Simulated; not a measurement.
# Ti₂Ga₃: a superstructure and its bands

Ti₂Ga₃ in the tetragonal space group P4/m; a = 6.284 Å and c = 4.010 Å. Its primitive cell is 10 times as large as that of a simpler lattice with one atom a cell, if the elements that take turns on its sites are counted as one. The map shows how much of each wave vector k of the small cell the states hold. For this picture levels are drawn 160 meV wide (full width at half height); bright means much weight. Taken from an r²SCAN calculation by the program (a plane-wave cutoff of 500 eV and 6 × 6 × 8 k-points). Zero is the Fermi level. Labels are those of the small cell's zone, taken as ideal and cubic; the true cell departs from that a little, so points that a cubic lattice makes alike can differ here.

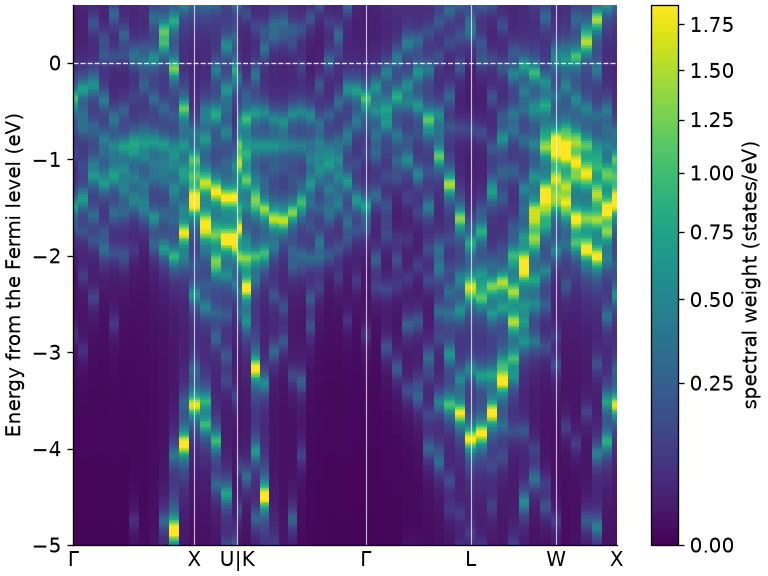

Levels that hold at least 0.8 of a state, those at one energy counted together, carry under 1 % of the filled weight down to −5.0 eV, fragments under one half 92 %. In this range no band of the simple lattice runs through unbroken. Deeper bands aren't counted, and may be mixed less or more.

## Exercises

1. Why are some of the bands faint?

## Answers

1. The true cell is ten times as large, so ten wave vectors of the small cell fold onto one, and the order mixes their states. A state's shares over them add up to one. A state that is faint here has its weight at the others.

Spin–orbit coupling is left out.

Run time: 50 s on 4 threads of AMD EPYC 9R14 (Zen 4), shared host (SCF, states at listed k-points, bands and DOS, r2SCAN, Ti2Ga3, 10 atoms, k-mesh 6×6×8, cutoff 500 eV, dense mesh 8×8×12).
